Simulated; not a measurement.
## Charge state +2 of V_C (site 2) in SiC (P6_3mc)

One charge state (+2) of a vacancy in SiC (P6_3mc), run in a cell of 108 host atoms with 1 C taken out.

Calculated with an electronic-structure code; plane-wave PAW DFT, r2SCAN and HSE06; relaxation and single points of a defect supercell at fixed charge in a uniform background.

## 1. The starting structure

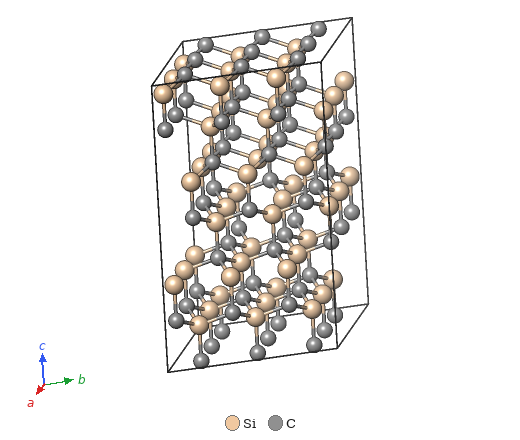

Start, viewed slightly off an axis; silicon light orange, carbon grey. Some periodic images of atoms are drawn too.

The cell holds 107 atoms: 54 Si and 53 C. Its edges and angles: a = 9.236 Å, b = 9.236 Å, c = 15.108 Å, α = 90.0°, β = 90.0°, γ = 120.0°. It derives from SiC (space group P6_3mc). Nearest the centre at fractional (0.667, 0.667, 0.374): Si62 at 1.88 Å, Si98 at 1.88 Å, Si50 at 1.88 Å, Si101 at 1.89 Å, C70 at 3.08 Å, C105 at 3.08 Å, C58 at 3.08 Å, C80 at 3.08 Å. The cell carries charge +2.

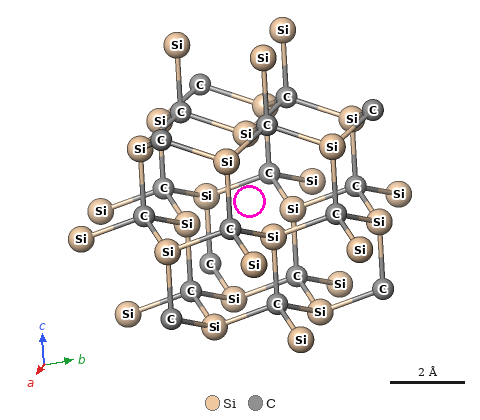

The atoms within 5 Å of the centre. A ring marks the centre wherever it is empty.

The host's dielectric constants go in as inputs: (7.09, 7.09, 7.35) for the electrons alone, (10.43, 10.43, 10.95) with the ions, computed on the host (DFPT, PBEsol, on the r2SCAN cell), and a cell off the functional's own equilibrium shifts the ionic part.

The cell's shortest repeat is 9.2 Å.

## 2. Relaxation, r2SCAN

Each atom starts 0.05 Å or so off its site in a random direction: a symmetric start keeps its symmetry, and would miss off-centre moves and Jahn–Teller distortions. Forces are taken at one point at (¼, ¼, ¼). The cell holds 2 electrons fewer than the neutral one, with a uniform background that keeps it neutral on the whole.

The input, qp2.relax/input.yaml:

```yaml
crystal:
  lattice:
    - [3.07866498, 0.0, 0.0]
    - [-1.53933249, 2.66620208, 0.0]
    - [0.0, 0.0, 15.1078644]
  atoms:
    - { symbol: Si, position: [0.333333, 0.666667, 0.832985] }
    - { symbol: Si, position: [0.666667, 0.333333, 0.332985] }
    - { symbol: Si, position: [0.666667, 0.333333, 0.666501] }
    - { symbol: Si, position: [0.333333, 0.666667, 0.166501] }
    - { symbol: Si, position: [0.0, 0.0, 0.499722] }
    - { symbol: Si, position: [0.0, 0.0, 0.999722] }
    - { symbol: C, position: [0.0, 0.0, 0.874367] }
    - { symbol: C, position: [0.0, 0.0, 0.374367] }
    - { symbol: C, position: [0.333333, 0.666667, 0.707997] }
    - { symbol: C, position: [0.666667, 0.333333, 0.207997] }
    - { symbol: C, position: [0.666667, 0.333333, 0.541528] }
    - { symbol: C, position: [0.333333, 0.666667, 0.041528] }
  supercell: [3, 3, 1]
  defects: [{ vacancy: 103 }]
total_charge: 2
basis:
  ecutwfc: 500
  xc_grid: 2
hamiltonian:
  xc: r2scan
  pseudopotentials: { kind: paw, paw: { folder: soft_1 } }
kpoints:
  mp_grid: { grid: [1, 1, 1], shift: [0.25, 0.25, 0.25] }
scf:
  occupations: { method: fixed }
  max_iter: 60
output:
  forces: true
  charged_corrections:
    epsilon: [7.09, 7.09, 7.35]
    static_epsilon: [10.43, 10.43, 10.95]
    defect_position: [0.666667, 0.666667, 0.374367]
relax:
  f_tol: 0.02
  max_steps: 60
  random_displacement: { amplitude: 0.05, seed: 7417 }
checkpoint:
  write: "../qp2.relax.run"
  compress: false
  write_wavefunctions: true
  write_every: 100000
```

Run with:

```console
$ dft run input.yaml --threads 4 --pin off --max-ram 14131MiB --backend cpu --events-out ev --progress --plain --runs-dir out
```

Numbers of over 12 decimals in the logs are rounded to 6 here.

The log of the run:

```text
[... repeated set-up lines and file paths are left out, and long positions are rounded to six places ...]
Engine: dft, aarch64-unknown-linux-gnu
Pseudopotentials: kind: paw
Pseudopotential: Si, paw, valence charge 4, recommended cutoff 500 eV (meta_gga), soft_1/Si.paw
Pseudopotential: C, paw, valence charge 4, recommended cutoff 500 eV (meta_gga), soft_1/C.paw
Functional definition: r2SCAN
  parameter k0 = 0.174
  parameter k1 = 0.065
  parameter a1 = 4.9479
  exchange = r2scan_x(k0 = k0, k1 = k1, a1 = a1)
  correlation = r2scan_c
Crystal: 107 atoms, lattice volume = 1116.095 Å³
Basis set: ecut = 500 eV, 28399 PW (Γ), exchange–correlation on 144×144×240 points (8 copies of the dense FFT grid, shifted against one another)
Bands: 320, of which v1, the nominal top of the filled ones, is band 213 counted from 1 (212 counted from 0)
Symmetry: 1 space group operations
k-points: 1
Non-local potential: Si, projectors of the file, l = 0: 2, l = 1: 2, l = 2: 1
Non-local potential: C, projectors of the file, l = 0: 2, l = 1: 2, l = 2: 1
PAW form: soft (Blöchl's): semilocal exchange-correlation on the pseudo side does not see the compensation charge
PAW frozen core: Si, regenerated for the run's functional (the file was generated under x = pbe(κ = 0.804, μ = 0.219515), c = pbe(β = 0.066725))
PAW frozen core: C, regenerated for the run's functional (the file was generated under x = pbe(κ = 0.804, μ = 0.219515), c = pbe(β = 0.066725))
PAW one-centre angular grid: Si, 302 points (default); XC on 160 Gauss nodes
PAW one-centre angular grid: C, 302 points (default); XC on 219 of its mesh's 2255 points in the sphere
Initial density: superposition of atomic densities (chi_scale 0.1, normalization cell, long waves kept (reshape's long-wave potential 0.14 eV rms))
Initial wavefunctions: pseudopotential atomic-orbital guess
Functional: x = r2scan, c = r2scan; τ floored in thin density (d = 2e-4 eV/Å³)
SCF iter   1: F=—  HF=-47959.264853 eV  |F-HF|=—  |Δ(HF+E_count)|=         —  Δρ=1.34e-1  dr2=2.56e2  dr2_τ=2.75e1  ethr=3.10e-3  ⟨swp⟩=5.0  Hψ=1101  notcnv=0  defer=104
preconditioner: auto → Resta (q_TF=auto, 2.324 Å⁻¹)  ε∞=3.9  [insulator: Δε(μ)=3.205 eV  Ē_g=13.583 eV  n_scr=244 (ndim 8)  ℏωp=22.9 eV  f_vac=0.000  ε∞_Penn≈3.9]
SCF iter   2: F=—  HF=-47894.788075 eV  |F-HF|=—  |Δ(HF+E_count)|=    6.45e1  Δρ=4.87e-2  dr2=2.50e1  dr2_τ=2.97e0  ethr=3.10e-3  ⟨swp⟩=4.0  Hψ=670  notcnv=0  defer=104
SCF iter   3: F=—  HF=-47896.375146 eV  |F-HF|=—  |Δ(HF+E_count)|=    1.59e0  Δρ=1.87e-2  dr2=2.60e0  dr2_τ=8.35e-2  ethr=3.10e-3  ⟨swp⟩=3.0  Hψ=500  notcnv=0  defer=104
SCF iter   4: F=—  HF=-47896.909830 eV  |F-HF|=—  |Δ(HF+E_count)|=   5.35e-1  Δρ=1.78e-3  dr2=5.17e-2  dr2_τ=2.88e-3  ethr=6.09e-4  ⟨swp⟩=3.0  Hψ=437  notcnv=0  defer=104
SCF iter   5: F=—  HF=-47896.909403 eV  |F-HF|=—  |Δ(HF+E_count)|=   4.28e-4  Δρ=5.33e-4  dr2=6.08e-3  dr2_τ=2.11e-4  ethr=1.21e-5  ⟨swp⟩=3.0  Hψ=385  notcnv=0  defer=105
SCF iter   6: F=—  HF=-47896.909345 eV  |F-HF|=—  |Δ(HF+E_count)|=   5.70e-5  Δρ=1.53e-4  dr2=2.60e-4  dr2_τ=1.73e-5  ethr=1.43e-6  ⟨swp⟩=3.0  Hψ=482  notcnv=0  defer=105
SCF iter   7: F=—  HF=-47896.909428 eV  |F-HF|=—  |Δ(HF+E_count)|=   8.28e-5  Δρ=4.73e-5  dr2=4.17e-5  dr2_τ=2.33e-6  ethr=6.10e-8  ⟨swp⟩=2.0  Hψ=430  notcnv=0  defer=105
SCF iter   8: F=-47896.909427 eV  HF=-47896.909428 eV  |F-HF|=2.82e-7  |Δ(HF+E_count)|=   4.54e-7  Δρ=1.00e-5  dr2=1.25e-6  dr2_τ=1.24e-7  ethr=2.35e-9  ⟨swp⟩=4.0  Hψ=910  notcnv=0
SCF 1 converged in 8 iterations: F = -47896.909427 eV  dr2 = 1.25e-6
  greatest PAW one-centre occupation: 0.669 electrons in one spin orbital (limit 2), on the C atom at site 23 (counted from 0), in its partial waves of l = 0
relax step   1: F+E_penalty+E_count = -47896.90942750 eV  Δ(F+E_penalty+E_count) = +0.000e0 eV  max|allowed force component| = 2.580e0 eV/Å  Δτ_max = 0.0000 Å  (8 SCF iters, dr2 threshold 1.00e-5 eV, accepted)
[... the SCF cycles and remarks between the steps are left out from here to the last step ...]
relax step   2: F+E_penalty+E_count = -47900.10068855 eV  Δ(F+E_penalty+E_count) = -3.191e0 eV  max|allowed force component| = 1.310e0 eV/Å  Δτ_max = 0.1668 Å  (6 SCF iters, dr2 threshold 1.00e-4 eV, accepted)
relax step   3: F+E_penalty+E_count = -47901.05763068 eV  Δ(F+E_penalty+E_count) = -9.569e-1 eV  max|allowed force component| = 1.808e-1 eV/Å  Δτ_max = 0.0653 Å  (6 SCF iters, dr2 threshold 1.00e-4 eV, accepted)
relax step   4: F+E_penalty+E_count = -47901.05384776 eV  Δ(F+E_penalty+E_count) = +3.783e-3 eV  max|allowed force component| = 1.964e-1 eV/Å  Δτ_max = 0.0223 Å  (5 SCF iters, dr2 threshold 2.04e-6 eV, rejected (line search))
relax step   5: F+E_penalty+E_count = -47901.06421306 eV  Δ(F+E_penalty+E_count) = -6.582e-3 eV  max|allowed force component| = 8.510e-2 eV/Å  Δτ_max = 0.0109 Å  (6 SCF iters, accepted)
relax step   6: F+E_penalty+E_count = -47901.06576095 eV  Δ(F+E_penalty+E_count) = -1.548e-3 eV  max|allowed force component| = 2.310e-2 eV/Å  Δτ_max = 0.0106 Å  (5 SCF iters, dr2 threshold 4.53e-7 eV, accepted)
SCF iter   1: F=—  HF=-47901.066397 eV  |F-HF|=—  |Δ(HF+E_count)|=         —  Δρ=9.30e-5  dr2=1.03e-4  dr2_τ=5.88e-5  ethr=3.37e-7  ⟨swp⟩=5.0  Hψ=620  notcnv=0  defer=105
SCF iter   2: F=—  HF=-47901.066407 eV  |F-HF|=—  |Δ(HF+E_count)|=   1.01e-5  Δρ=5.21e-5  dr2=2.60e-5  dr2_τ=2.07e-7  ethr=2.42e-8  ⟨swp⟩=2.0  Hψ=440  notcnv=0  defer=105
SCF iter   3: F=—  HF=-47901.065964 eV  |F-HF|=—  |Δ(HF+E_count)|=   4.43e-4  Δρ=8.65e-6  dr2=5.43e-7  dr2_τ=5.01e-8  ethr=6.10e-9  ⟨swp⟩=2.0  Hψ=430  notcnv=0  defer=99
SCF iter   4: F=-47901.065965 eV  HF=-47901.065965 eV  |F-HF|=1.79e-8  |Δ(HF+E_count)|=   3.26e-7  Δρ=2.29e-6  dr2=4.50e-8  dr2_τ=2.61e-9  ethr=2.35e-11  ⟨swp⟩=5.0  Hψ=1084  notcnv=0
SCF 7 converged in 4 iterations: F = -47901.065965 eV  dr2 = 4.50e-8
relax step   7: F+E_penalty+E_count = -47901.06596474 eV  Δ(F+E_penalty+E_count) = -2.038e-4 eV  max|allowed force component| = 1.415e-2 eV/Å  Δτ_max = 0.0038 Å  (4 SCF iters, accepted)
NSCF: frozen V_eff on 1 k-points
the band table was solved once a step of the walk had ended and its energy, with any forces and stress, was formed, with the checks that follow a solve (1685 applications of the Hamiltonian). They found nothing against the state; [...]
iter 1 solved again at ethr=1.06e-11 eV; its pass at ethr=3.10e-3 eV (dr2=4.50e-8 eV) is discarded
SCF iter   1: F=—  HF=-47901.065965 eV  |F-HF|=—  |Δ(HF+E_count)|=         —  Δρ=2.29e-6  dr2=4.51e-8  dr2_τ=2.61e-9  ethr=1.06e-11  ⟨swp⟩=1.0  Hψ=888  notcnv=0
SCF iter   2: F=-47901.065965 eV  HF=-47901.065965 eV  |F-HF|=1.06e-8  |Δ(HF+E_count)|=   1.47e-8  Δρ=1.37e-6  dr2=1.56e-8  dr2_τ=3.11e-10  ethr=1.06e-11  ⟨swp⟩=3.0  Hψ=737  notcnv=0
SCF 8 converged in 2 iterations: F = -47901.065965 eV  dr2 = 1.56e-8
NSCF: frozen V_eff on 1 k-points
the band table was solved once a step of the walk had ended and its energy, with any forces and stress, was formed, with the checks that follow a solve (1045 applications of the Hamiltonian). They found nothing against the state; [...]
SCF converged after 2 iterations
Free energy (F): -47901.065965 eV
Harris-Foulkes:  -47901.065965 eV  (|F-HF|=1.06e-8)
Internal energy: -47901.065965 eV  (E = F + TS)
E sigma→0 (E₀):  -47901.065965 eV
Fermi energy:    9.050032 eV
--- Per-component energies (eV) ---
  E_band       = 1314.558714
  E_kinetic    = 7078.404047
  E_local      = -5276.832494  (includes V_loc(G=0)·N_el)
  E_nonlocal   = 2350.016877
  E_hartree    = 1814.304625
  E_xc         = -5405.557773
  E_vxc        = -6262.120375  (∫ρ·V_xc dr)
  E_paw        = -33370.357118  (= ΣΔE_a)
  E_vpaw       = -494.496624  (= ΣTr[D̂ρ^β])
  E_aug_tail   = 0.000798  (compensation charges beyond the density's cutoff)
  E_vtau       = 290.977045  (kinetic-family band-sum trace: ∫τ·v_τ [+ j·A + Jᵃ·Aᵃ] dr)
  E_ewald      = -15085.604523
  E_core_change = -5.440403  (= ΣΔE_core)
  E_smearing   = -0.000000  (= −TS)
  E_closure    = 0.000000  (closes the sum)
  E_deformation_potential = 35.943400  (in the stress; not in F)
  Σ components = -47901.065965   (vs F -47901.065965, Δ=0.00e0)
--- Forces (eV/Å), atoms counted from 1 ---
  atom   1  Si     0.00070275    -0.00069290    -0.00209406
  atom   2  Si     0.00038141    -0.00201857    -0.00403729
  [... 5 atoms left out ...]
  atom   8  C     -0.00140162    -0.00165701     0.00336176
  [... 41 atoms left out ...]
  atom  50  Si    -0.00132534    -0.00655422    -0.00392600
  [... 7 atoms left out ...]
  atom  58  C     -0.00020737     0.00136380     0.00475672
  [... 3 atoms left out ...]
  atom  62  Si     0.01415893    -0.00812010     0.00783580
  [... 5 atoms left out ...]
  atom  68  C     -0.00346514     0.00211320    -0.00239365
  [... 1 atom left out ...]
  atom  70  C     -0.00292826     0.00282695    -0.00414249
  [... 9 atoms left out ...]
  atom  80  C      0.00057429     0.00369946    -0.00157302
  [... 17 atoms left out ...]
  atom  98  Si     0.00013250     0.00091309    -0.00045537
  [... 2 atoms left out ...]
  atom 101  Si    -0.00290695    -0.00111472    -0.01134567
  [... 3 atoms left out ...]
  atom 105  C     -0.00153917    -0.00233815     0.00176532
  [... 2 atoms left out ...]
  max |Σ_I F_I| component: 7.53e-2 eV/Å
--- Charged-cell corrections in eV (Makov–Payne, q = +2.000 e, ε = [10.430, 10.430, 10.950]) ---
  F (periodic)     = -47901.065965  (uncorrected; the corrections below are reported, never added to it)
  E_corr1          = +0.666091  (monopole, q²α_M/2ε̄L, of the cell on which ε is isotropic)
  F Makov-Payne    = -47900.399874  (F + E_corr1; no measured alignment; for a localised charge, not one spread in a band: unchecked)
  no potential alignment in this run, which stands beside a crystal: run the host's input off dft write-host-input, and read the two finished runs by dft place-levels (neither reads a slab, a wire or a sheet, whose cell leaves a vacuum)
--- Band table (eV) ---
  k-point 0: bands = ["-6.5289", "-6.1809", "-6.0760", "-6.0037", [... 312 left out ...] "17.9896", "18.0092", "18.0335", "18.0618"]
--- Relaxed structure (7 steps of the walk, 6 accepted, 0 SCFs on fresh bases) ---
  F+E_penalty+E_count = -47901.06596474 eV   max|allowed force component| = 1.415e-2 eV/Å
  atoms:
    - { symbol: Si, position: [0.111146, 0.221460, 0.833166] }
    - { symbol: Si, position: [0.221813, 0.110796, 0.332465] }
    [... 5 atoms left out ...]
    - { symbol: C, position: [-0.001717, -0.000319, 0.374567] }
    [... 41 atoms left out ...]
    - { symbol: Si, position: [0.547865, 0.430324, 0.330061] }
    [... 7 atoms left out ...]
    - { symbol: C, position: [0.556240, 0.446829, 0.208454] }
    [... 3 atoms left out ...]
    - { symbol: Si, position: [0.549095, 0.783685, 0.330367] }
    [... 5 atoms left out ...]
    - { symbol: C, position: [0.332683, 0.665022, 0.374991] }
    [... 1 atom left out ...]
    - { symbol: C, position: [0.555986, 0.776686, 0.208254] }
    [... 9 atoms left out ...]
    - { symbol: C, position: [0.667621, 6.103162524731995e-5, 0.375044] }
    [... 17 atoms left out ...]
    - { symbol: Si, position: [0.902287, 0.784760, 0.329923] }
    [... 2 atoms left out ...]
    - { symbol: Si, position: [0.665695, 0.666738, 0.508410] }
    [... 3 atoms left out ...]
    - { symbol: C, position: [0.885862, 0.776371, 0.208332] }
    [... 2 atoms left out ...]
```

It took 3.8 min on 4 threads of Arm Neoverse V1, shared host; peak memory 2.9 GiB.

Relaxation path:

```csv
step,energy less that of the first step (eV),largest force component (eV/Å)
1,0.0000,2.5804
2,-3.1913,1.3097
3,-4.1482,0.1808
4,-4.1444,0.1964
5,-4.1548,0.0851
6,-4.1563,0.0231
7,-4.1565,0.0141
```

Relaxation step 4 was tried and not accepted.

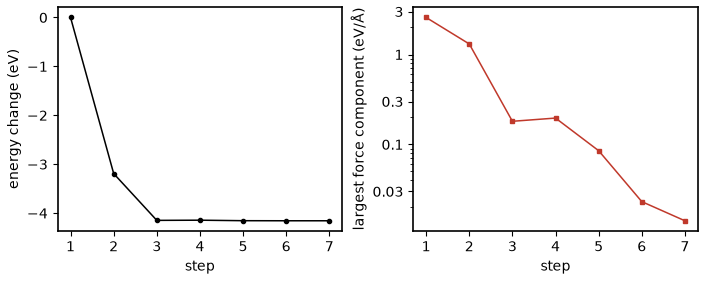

Energy and largest force along the relaxation.

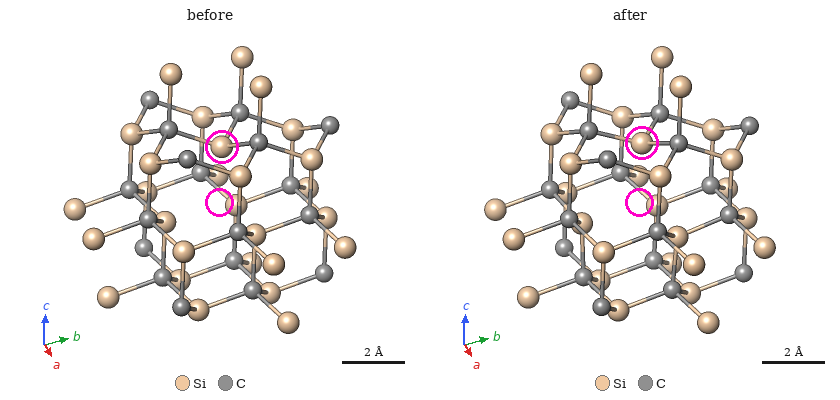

Before and after: the atoms that start within 5 Å of the centre. Si101, which moves most, is ringed if it is among them. A ring with no atom in it marks the empty centre.

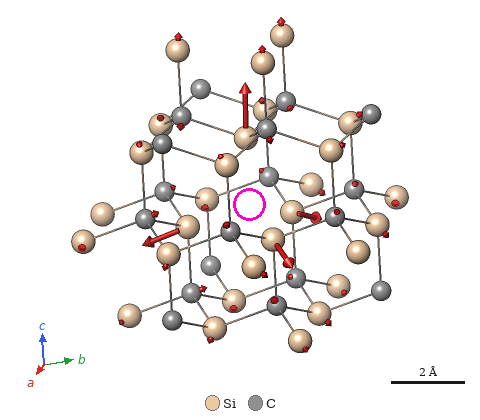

Displacements in the relaxation from the typed sites near the centre, exaggerated, the mean shift taken out; the longest in the cell stands for 0.13 Å. A ring marks the centre wherever it is empty.

The atoms that moved most (Å, from the sites as typed, ahead of the random displacement, the mean shift of all atoms taken out):

```csv
atom,dx,dy,dz,length
Si101,-0.009,0.004,0.132,0.132
Si98,0.092,0.059,-0.046,0.119
Si50,-0.005,-0.110,-0.044,0.118
Si62,-0.086,0.051,-0.039,0.107
Si63,0.000,0.000,0.026,0.026
Si51,-0.001,0.002,0.024,0.024
C58,-0.004,0.022,0.007,0.024
Si99,-0.003,0.000,0.023,0.023
```

The largest force component ends at 0.0141 eV/Å, within the tolerance of 0.02 eV/Å. The energy fell by 4.16 eV, counted from the randomly displaced start.

The atoms nearest to the centre after the run:

```csv
atom,distance (Å)
Si62,1.991
Si98,2.001
Si50,2.005
Si101,2.025
C105,3.060
C32,3.061
C58,3.062
C92,3.064
C70,3.068
C8,3.069
C106,3.070
C59,3.074
C80,3.075
C56,3.076
C68,3.077
C71,3.082
```

(Part 1 of 2 ends here.)

[Logs are printed without paths, hosts, clocks, repeated set-up lines and the standing remarks that a program may print on its own settings, such as how far it seeks lower states.]

[Hosts, paths, dates, database ids (printed as entryN), source tags and the programs' standing remarks are cut or masked in the printed files.]

[A defect's name tells the site on which it was built; relaxed atoms can leave that site.]

[For some hosts the program warned that the k-mesh of the response run may be too coarse for force constants and the static dielectric constant; such warnings are not shown here.]
